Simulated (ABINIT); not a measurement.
# Beyond one shot: Ca2Sn (Fm-3m), part 3 of 3

How far does self-consistency move the gap of Ca2Sn (Fm-3m)?

ABINIT 10.8.3; PBEsol and many-body steps on it, plane waves. Known limits of the many-body steps: not at the basis limit; exchange with frozen shells missing; mesh may overstate the screening; no spin-orbit coupling; coarse k mesh.

So far. Step 10 (evGW, cycle 1): Against G0W0 in ABINIT (2×2×2 mesh, 88 bands, screening to 106.1 eV, Godby-Needs plasmon pole), the gap moves by +0.189 eV. Step 13 (evGW, cycle 2): Against the cycle before, the gap moves by +0.013 eV.

## 15. Screening, 2×2×2 mesh, 88 bands, screening to 106.1 eV

This step: RPA screening on PBEsol from quasiparticle energies, plane waves, norm-conserving pseudopotentials.

Input file run.abi:

```
acell 3*1.0 Angstrom
rprim 
  0.000000000000 3.780530860000 3.780530860000
  3.780530860000 0.000000000000 3.780530860000
  3.780530860000 3.780530860000 0.000000000000
ntypat 2
znucl 20 50
natom 3
typat 1 1 2
xred 
  0.750000000000 0.750000000000 0.750000000000
  0.250000000000 0.250000000000 0.250000000000
  0.000000000000 0.000000000000 0.000000000000
pp_dirpath "pseudos"
pseudos "Ca.upf, Sn.upf"
ecut 32
ngkpt 2 2 2
nshiftk 1
shiftk 0 0 0
kptopt 1
chksymbreak 0
istwfk *1
occopt 1
irdwfk 1
optdriver 3
nband 88
ecuteps 3.9
inclvkb 2
awtr 1
symchi 1
irdqps 1
gwcalctyp 10
nqptdm 2
qptdm 
  0.5000000000 0.0000000000 0.0000000000
  0.5000000000 0.5000000000 0.0000000000
indata_prefix "in"
outdata_prefix "out"
tmpdata_prefix "tmp"
```

Input file mrgscr.stdin:

```
2
merged
q0_SCR
out_SCR
1
```

On the command line:

```bash
$ OMP_NUM_THREADS=1 mpirun -n 4 abinit run.abi > log; mrgscr < mrgscr.stdin
```

Numbers of over 12 decimals in the logs are rounded to 6 here.

Log:

```text
.Version 10.8.3 of ABINIT. v10.8.2 released Aug 2026.

 Symmetries : space group Fm -3 m (#225); Bravais cF (face-center cubic)
[... echo of the input left out ...]
== DATASET  1 ==================================================================
-   mpi_nproc: 4, omp_nthreads: 1 (-1 if OMP is not activated)

--- !DatasetInfo
iteration_state: {dtset: 1, }
dimensions: {natom: 3, nkpt: 3, mband: 88, nsppol: 1, nspinor: 1, nspden: 1, mpw: 6346, }
cutoff_energies: {ecut:  32.0, pawecutdg:  -1.0, }
[...]
q-point number  2        q = ( 0.500000, 0.500000, 0.000000) [r.l.u.]
--------------------------------------------------------------------------------
[... chi0 elements left out ...]
  Average fulfillment of the sum rule on Im[epsilon] for q-point    3 :     61.64  [%]

== END DATASET(S) ==============================================================
================================================================================

 -outvars: echo values of variables after computation  --------
           etotal      0.0000000000E+00
            nband          88
             nkpt           3
          spgroup         225
 [... the other variables as echoed above ...]

 Calculation completed.
```

Run time: 4 s. Hardware: 4 MPI ranks of Arm Neoverse V2, shared host; peak memory 0.7 GiB; 16 s of CPU time.

Numbers from this step:

| Quantity | Value |
| --- | --- |
| plasma frequency | 20.83 eV |
| plane waves in the screening matrix | 283 |

This screening reads the quasiparticle levels of the cycle before.

## 16. evGW, cycle 3

This step: evGW on PBEsol, plane waves, norm-conserving pseudopotentials.

run.abi: that of step 15 with these lines changed.

```diff
@@ -24,14 +24,20 @@
 irdwfk 1
-optdriver 3
+optdriver 4
 nband 88
-ecuteps 3.9
-inclvkb 2
-awtr 1
-symchi 1
-irdqps 1
 gwcalctyp 10
-nqptdm 2
-qptdm 
+ecutsigx 32
+symsigma 1
+nkptgw 3
+kptgw 
+  0.0000000000 0.0000000000 0.0000000000
   0.5000000000 0.0000000000 0.0000000000
   0.5000000000 0.5000000000 0.0000000000
+bdgw 
+  14 26
+  14 26
+  14 26
+ecuteps 3.9
+irdscr 1
+ppmodel 1
+irdqps 1
 indata_prefix "in"
```

On the command line:

```bash
$ OMP_NUM_THREADS=1 mpirun -n 4 abinit run.abi > log
```

Log:

```text
.Version 10.8.3 of ABINIT. v10.8.2 released Aug 2026.

 Symmetries : space group Fm -3 m (#225); Bravais cF (face-center cubic)
[... echo of the input left out ...]
== DATASET  1 ==================================================================
-   mpi_nproc: 4, omp_nthreads: 1 (-1 if OMP is not activated)

--- !DatasetInfo
iteration_state: {dtset: 1, }
dimensions: {natom: 3, nkpt: 3, mband: 88, nsppol: 1, nspinor: 1, nspden: 1, mpw: 6346, }
cutoff_energies: {ecut:  32.0, pawecutdg:  -1.0, }
[...]
Convergence of QP corrections
 >>>>> For spin  1 <<<<<
.  kptgw no:  1; Maximum DeltaE = (   0.000   0.000) for band index: 11
.  kptgw no:  2; Maximum DeltaE = (  -0.000  -0.005) for band index:  1
.  kptgw no:  3; Maximum DeltaE = (  -0.010   0.000) for band index:  1

== END DATASET(S) ==============================================================
================================================================================

 -outvars: echo values of variables after computation  --------
           etotal      0.0000000000E+00
            nband          88
             nkpt           3
          spgroup         225
 [... the other variables as echoed above ...]

 Calculation completed.
```

It took 15 s on 4 MPI ranks; peak memory 1.2 GiB; 60 s of CPU time.

Numbers from this step:

- quasiparticle gap on the points computed: 1.343 eV
- gap of the density functional on the mesh: 0.6313 eV
- k of the valence top: 0.5, 0, 0
- k of the conduction bottom: 0.5, 0.5, 0
- least direct quasiparticle gap on the computed points: 1.664 eV

Against the cycle before, the gap moves by −0.004 eV.

## 17. The runs together

Times are wall times on 4 MPI ranks of Arm Neoverse V2, shared host, good to a factor of about two. A run's time includes the screening step that it read.

```csv
run,mesh,bands,screening cutoff (eV),DFT gap (eV),gap on the mesh (eV),direct (eV),ε∞ used,time
G0W0,2×2×2,88,106.1,0.631,1.145,1.423,46.81,14 s
"evGW0, cycle 1",2×2×2,88,106.1,0.631,1.289,1.630,46.81,22 s
"evGW0, cycle 2",2×2×2,88,106.1,0.631,1.228,1.540,46.81,22 s
"evGW0, cycle 3",2×2×2,88,106.1,0.631,1.235,1.549,46.81,22 s
"evGW, cycle 1",2×2×2,88,106.1,0.631,1.334,1.654,31.21,24 s
"evGW, cycle 2",2×2×2,88,106.1,0.631,1.347,1.669,29.74,24 s
"evGW, cycle 3",2×2×2,88,106.1,0.631,1.343,1.664,29.62,24 s
```

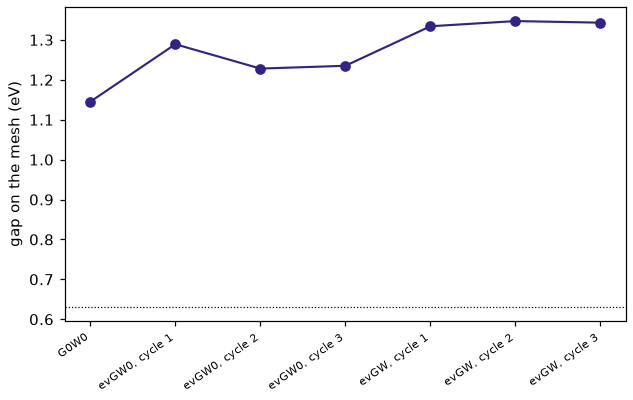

The gap through the cycles; the dotted line is the starting gap.

## 18. Outcome

```yaml
g0w0: 1.145 eV
evgw0_cycle_1: 1.289 eV
evgw0_cycle_2: 1.228 eV
evgw0_cycle_3: 1.235 eV
evgw_cycle_1: 1.334 eV
evgw_cycle_2: 1.347 eV
evgw_cycle_3: 1.343 eV
known_limits: not at the basis limit; exchange with frozen shells missing; mesh may overstate the screening; no spin-orbit coupling; coarse k mesh
```

In words: Only the bands that the input lists are updated; the others, empty or deep, keep the functional's energies or take a rigid shift. The evGW loop starts from the last levels of evGW0, so its cycles and time come on top of those. evGW0 ends at 1.23 eV, +0.09 eV from G0W0, after 3 cycles that took 45 s beside the first screening; the last moved the gap by 0.007 eV. evGW ends at 1.34 eV, +0.20 eV from G0W0, after 3 cycles that took 73 s beside the first screening; the last moved the gap by 0.004 eV. The first cycle of evGW0 takes the full correction, without the factor Z, so it overshoots the one-shot value. Bands and cutoff are finite, so the gap is not at the basis limit. The miss can reach some tenths of an eV and take either sign; the mesh is an error of its own. The 2×2×2 mesh is coarse for this cell, which bears on the long-range parts of exchange and screening. The norm-conserving file of at least one element keeps a d shell over frozen s and p shells of the same row. Exchange with those shells is missing from the self-energy, an error of 0.3 to 0.9 eV in cases checked, whose sign depends on which edge lies on those atoms. The RPA ε∞ on this mesh reaches over 25; with a narrow direct gap a coarse mesh can overstate it, and the correction is then too small. In the updated screening the q = 0 part is built from Kohn-Sham bands under a rigid shift, the other q from the quasiparticle levels. The many-body steps are scalar-relativistic: spin-orbit coupling is not in them.

[Paths, hosts, dates, memory and timing lines, banners, echoed tables and standing remarks are left out of the program output.]

[Logs are printed without paths, hosts, clocks, repeated set-up lines and the standing remarks that a program may print on its own settings, such as how far it seeks lower states.]

[Runs of the session that timed out or met a known fault of the program may be left out.]

[Hosts, paths, dates, database ids (printed as entryN), source tags and the programs' standing remarks are cut or masked in the printed files.]

[G0W0 gaps are taken among the corrected bands and points alone; a level outside them can change the order at an edge.]

[Where the unnamed code stands beside ABINIT at settings called matched, ABINIT's density can come from a denser mesh and the files from another edition; pairs whose starting gaps differed by over 0.03 eV were left out, so agreement reads better than it is.]
